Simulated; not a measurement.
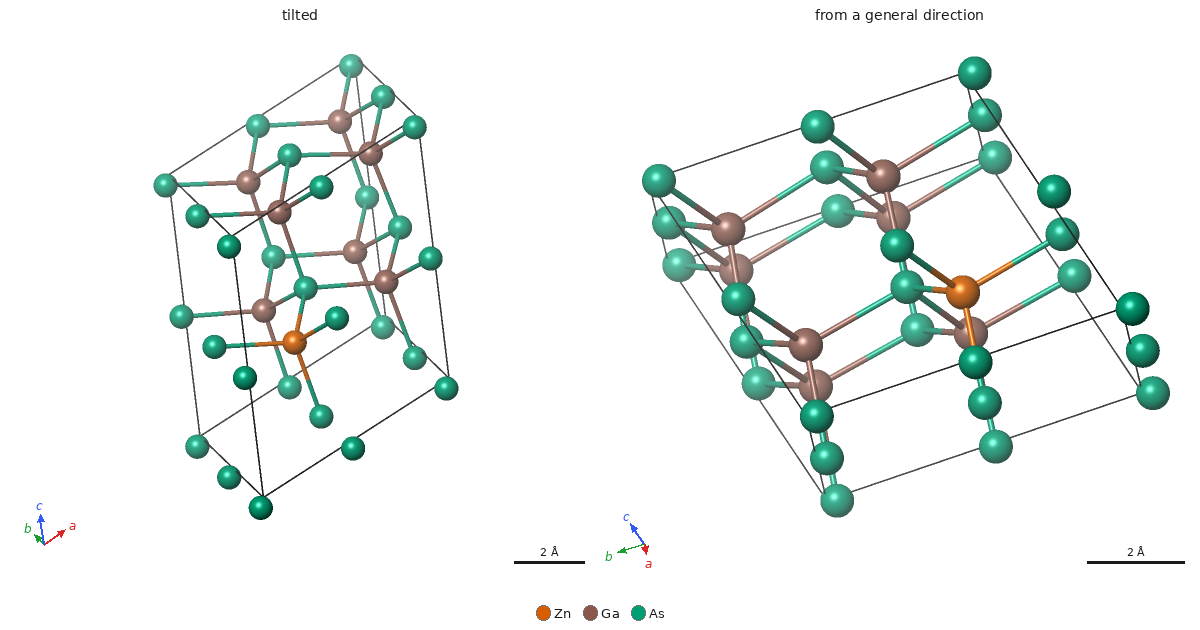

Shown here is a ball-and-stick view of the crystal, taken slightly off an axis and from a general direction. Thin lines show the supercell, with boundary atoms drawn in all their periodic places. The host is GaAs, in a cell of 16 sites, and the cell carries a charge of -1.

**Spot the defect.**

Zinc on a gallium site (a substitutional impurity). It is bonded to four As in a tetrahedral arrangement at about 2.4 Å.

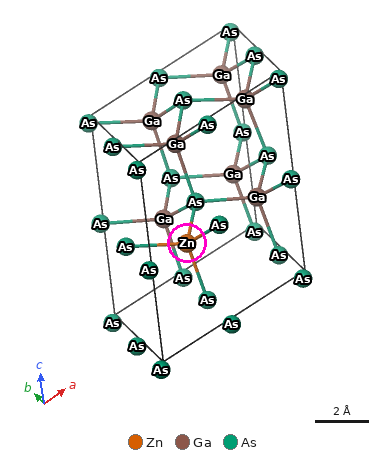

The same cell with a ring at the defect's site.

The atoms were relaxed in the host's cell with DFT LDA, scalar-relativistic, plane waves, PAW.

The LDA relaxation behind this (16 atoms in its input) took 96 s of wall time on 4 threads of Intel Xeon at 2.7 GHz, with a peak memory of 1.5 GiB. The machine was shared, and the program was a development build.
